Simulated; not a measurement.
**Single-point calculation of NiSi$_{2}$**

The run: single-point calculation of NiSi$_{2}$ (Fm-3m, 3 atoms in the cell). Method and program: DFT, PBE, plane waves, PAW, no spin polarisation.

The structure derives from an entry of the Crystallography Open Database. Figures and captions count atoms from 1; the log counts them from 0 in places.

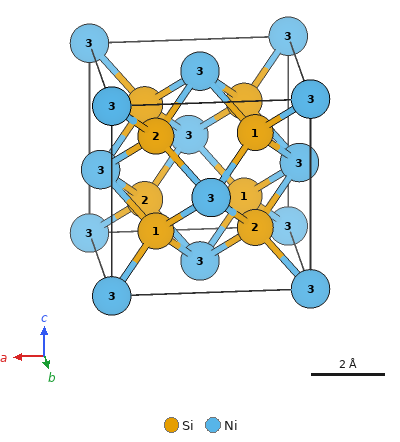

*The structure as given in the input (ball-and-stick view of the cell 4 times as large as that of the calculation, set on its symmetry axes, seen at an oblique angle; atoms are numbered from 1 in the order of the input).*

**The input**
```yaml
crystal:
  lattice:
    - [0.0, 2.7503984891, 2.7503984891]
    - [2.7503984891, 0.0, 2.7503984891]
    - [2.7503984891, 2.7503984891, 0.0]
  atoms:
    - { symbol: Si, position: [0.25, 0.25, 0.25] }
    - { symbol: Si, position: [0.75, 0.75, 0.75] }
    - { symbol: Ni, position: [0.0, 0.0, 0.0] }
basis:
  ecutwfc: 420
kpoints:
  mp_grid: { grid: [14, 14, 14] }
hamiltonian:
  xc: pbe
scf:
  occupations: { method: gaussian, width: 0.1 }
  lower_state_search: light
output:
  forces: true
  eigenvalues: true
  stress: true
```

Machine: 1 thread of Arm Neoverse V2, 24 GiB of memory available, shared host.

Run as:
```bash
dft run input.yaml --threads 1 --pin off --max-ram 2560MiB --backend cpu --events-out ev --progress --plain --runs-dir out
```

**What the program printed**
```
Engine: dft, aarch64-unknown-linux-gnu
Pseudopotentials: kind: paw
Pseudopotential: Si, paw, valence charge 4, recommended cutoff 420 eV (normal), Si.paw
Pseudopotential: Ni, paw, valence charge 18, recommended cutoff 420 eV (normal), Ni.paw
Functional definition: PBE
  parameter kappa = 0.804
  parameter beta = 0.06672455060314922
  exchange = pbe_x(kappa = kappa, mu = beta*pi^2/3)
  correlation = pbe_c(beta = beta)
Crystal: 3 atoms, lattice volume = 41.612 Å³
Basis set: ecut = 420 eV, 869 PW (Γ), exchange–correlation on 54×54×54 points (8 copies of the dense FFT grid, shifted against one another)
Bands: 17, of which v1, the nominal top of the filled ones, is band 13 counted from 1 (12 counted from 0)
Symmetry: 48 space group operations
Space group: Fm-3m (ITA 225), of the structure as read, at distance tolerance 3.5e-5 Å
k-points: 104 of 2744
Non-local potential: Si, projectors of the file, l = 0: 2, l = 1: 2, l = 2: 2
Non-local potential: Ni, projectors of the file, l = 0: 3, l = 1: 2, l = 2: 3, l = 3: 1
PAW form: soft (Blöchl's): semilocal exchange-correlation on the pseudo side does not see the compensation charge
PAW one-centre angular grid: Si, 110 points (default); XC on 64 Gauss nodes
PAW one-centre angular grid: Ni, 590 points (default); XC on 64 Gauss nodes
Initial density: superposition of atomic densities (neutral atoms: chi_scale 0, normalization atom), corrected by the library's trained network
Initial wavefunctions: pseudopotential atomic-orbital guess
Functional: x = pbe(κ = 0.804, μ = 0.2195149727645171), c = pbe(β = 0.06672455060314922)
SCF iter   1: F=—  HF=-7112.392111 eV  |F-HF|=—  |Δ(HF+E_count)|=         —  Δρ=8.35e-3  dr2=2.07e-2  ethr=1.77e-3  ⟨swp⟩=5.0  Hψ=9010  notcnv=0
preconditioner: auto → Kerker (q_TF=auto, 2.523 Å⁻¹)  [metal: Δε(μ)=0.087 eV  Ē_g=7.855 eV  σ=0.100 eV  W_gap=0.44  n_scr=14 (ndim 8)  ℏωp=24.4 eV  f_vac=0.001  D(μ)=0.84/eV (n_scr^D=0)]
SCF iter   2: F=—  HF=-7112.390704 eV  |F-HF|=—  |Δ(HF+E_count)|=   1.41e-3  Δρ=2.76e-3  dr2=2.81e-3  ethr=7.96e-5  ⟨swp⟩=1.2  Hψ=2625  notcnv=0
preconditioner: auto → none  [insulator: Δε(μ)=0.103 eV  Ē_g=7.868 eV  σ=0.100 eV  W_gap=0.51  n_scr=14 (ndim 8)  ℏωp=24.4 eV  f_vac=0.002  D(μ)=0.81/eV (n_scr^D=0)  ε∞_Penn≈10.6]
SCF iter   3: F=—  HF=-7112.390470 eV  |F-HF|=—  |Δ(HF+E_count)|=   2.34e-4  Δρ=4.42e-4  dr2=5.87e-5  ethr=1.08e-5  ⟨swp⟩=1.0  Hψ=1788  notcnv=0  defer=2
SCF iter   4: F=—  HF=-7112.390501 eV  |F-HF|=—  |Δ(HF+E_count)|=   3.12e-5  Δρ=1.61e-4  dr2=6.51e-6  ethr=2.26e-7  ⟨swp⟩=2.1  Hψ=2786  notcnv=0  defer=2
SCF iter   5: F=—  HF=-7112.390504 eV  |F-HF|=—  |Δ(HF+E_count)|=   3.09e-6  Δρ=2.24e-5  dr2=1.44e-7  ethr=2.50e-8  ⟨swp⟩=2.2  Hψ=2619  notcnv=0  defer=2
SCF iter   6: F=-7112.390504 eV  HF=-7112.390504 eV  |F-HF|=4.23e-9  |Δ(HF+E_count)|=   1.23e-7  Δρ=6.02e-6  dr2=1.25e-8  ethr=3.85e-10  ⟨swp⟩=5.3  Hψ=7682  notcnv=0
SCF 1 converged in 6 iterations: F = -7112.390504 eV  dr2 = 1.25e-8
  greatest PAW one-centre occupation: 1.000 electrons in one spin orbital (limit 2), on the Ni atom at site 2 (counted from 0), in its partial waves of l = 1
```

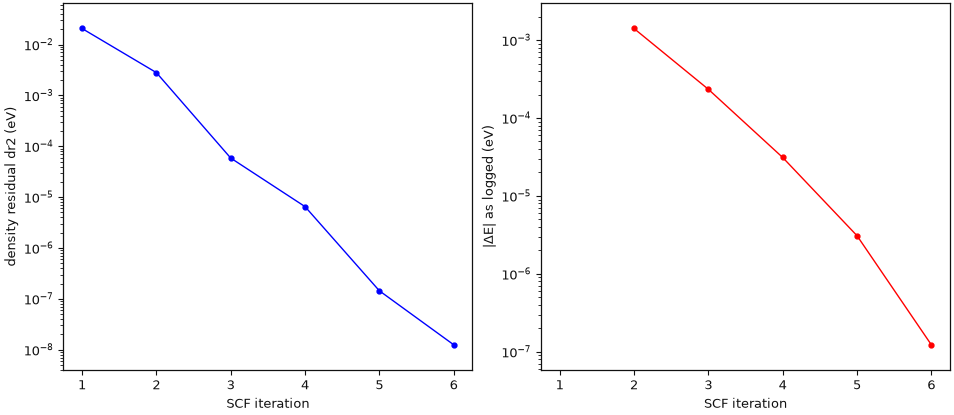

*Convergence of the self-consistent field: density residual dr2 and size of the energy change against the SCF iteration.*

The residual falls at every step.

```
SCF converged after 6 iterations
Free energy (F): -7112.390504 eV
Harris-Foulkes:  -7112.390504 eV  (|F-HF|=4.23e-9)
Internal energy: -7112.386529 eV  (E = F + TS)
E sigma→0 (E₀):  -7112.388516 eV
Entropy (-TS):   -0.003975 eV (-1.325 meV/atom)
Fermi energy:    12.376854 eV
--- Per-component energies (eV) ---
  E_band       = -360.867916
  E_kinetic    = 367.283769
  E_local      = -4974.615533  (includes V_loc(G=0)·N_el)
  E_nonlocal   = 680.142798
  E_hartree    = 2148.912380
  E_xc         = -197.940576
  E_vxc        = -206.695427  (∫ρ·V_xc dr)
  E_paw        = -2651.884307  (= ΣΔE_a)
  E_vpaw       = -524.817075  (= ΣTr[D̂ρ^β])
  E_aug_tail   = 0.000575  (compensation charges beyond the density's cutoff)
  E_ewald      = -2484.285633
  E_smearing   = -0.003975  (= −TS)
  E_closure    = -0.000000  (closes the sum)
  Σ components = -7112.390504   (vs F -7112.390504, Δ=0.00e0)
--- Forces (eV/Å), atoms counted from 1 ---
  atom   1  Si    -0.00000000     0.00000000    -0.00000000
  atom   2  Si     0.00000000    -0.00000000    -0.00000000
  atom   3  Ni    -0.00000000     0.00000000     0.00000000
  max |Σ_I F_I| component: 2.78e-17 eV/Å
--- Stress (GPa, compression-positive) ---
       -4.040051      -0.000000       0.000000
       -0.000000      -4.040051       0.000000
        0.000000       0.000000      -4.040051
  P = ⅓ Tr σ = -4.0401 GPa (-40.401 kbar)
--- Band table (eV; the first three rows and the last of 104) ---
  k-point 0: bands = ["-92.0114", "-52.4055", "-52.4055", "-52.4055", "-0.9986", "7.5117", "7.5117", "7.5117", "9.1649", "9.1649", "11.6824", "14.0413", "14.0413", "14.0413", "14.7211", "14.7211", "14.7211"]
  k-point 1: bands = ["-92.0114", "-52.4055", "-52.4055", "-52.4055", "-0.9258", "7.3408", "7.5351", "7.5351", "9.1511", "9.1511", "11.6828", "13.2192", "13.6826", "13.6826", "15.0707", "15.0707", "15.6182"]
  k-point 2: bands = ["-92.0114", "-52.4056", "-52.4055", "-52.4055", "-0.7084", "6.8672", "7.6013", "7.6013", "9.1179", "9.1179", "11.2850", "12.7923", "13.1425", "13.1425", "15.2974", "15.2974", "16.2500"]
  k-point 103: bands = ["-92.0114", "-52.4060", "-52.4059", "-52.4057", "3.4783", "3.9729", "5.4831", "6.2195", "8.8502", "8.9808", "9.0647", "9.4690", "10.1327", "13.8320", "15.2209", "16.4757", "18.2544"]
```

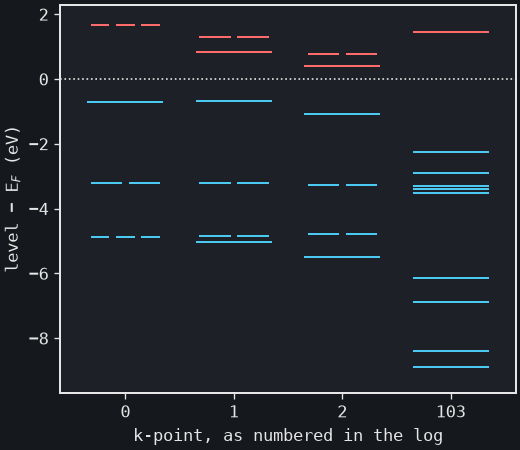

*Kohn–Sham levels near the Fermi level (dotted) at the few k-points that the log prints; levels within 0.02 eV of each other stand side by side.*

The system is metallic on the full mesh.

**Summary**

```tsv
quantity	value
outcome	converged
space group (tolerance 0.01 Å)	Fm-3m (225)
electrons treated	26
free energy	−7112.3905 eV
Fermi energy	12.377 eV
gap on the k-point mesh	none (metallic)
pressure	−4.04 GPa
largest force (length of the vector)	under 0.001 eV/Å
wall time	3 s
peak memory	0.34 GiB
```

**Notes**

Settings chosen away from the usual ones: scf.lower_state_search set to light. The run has no spin polarisation, so a magnetic state may lie lower.
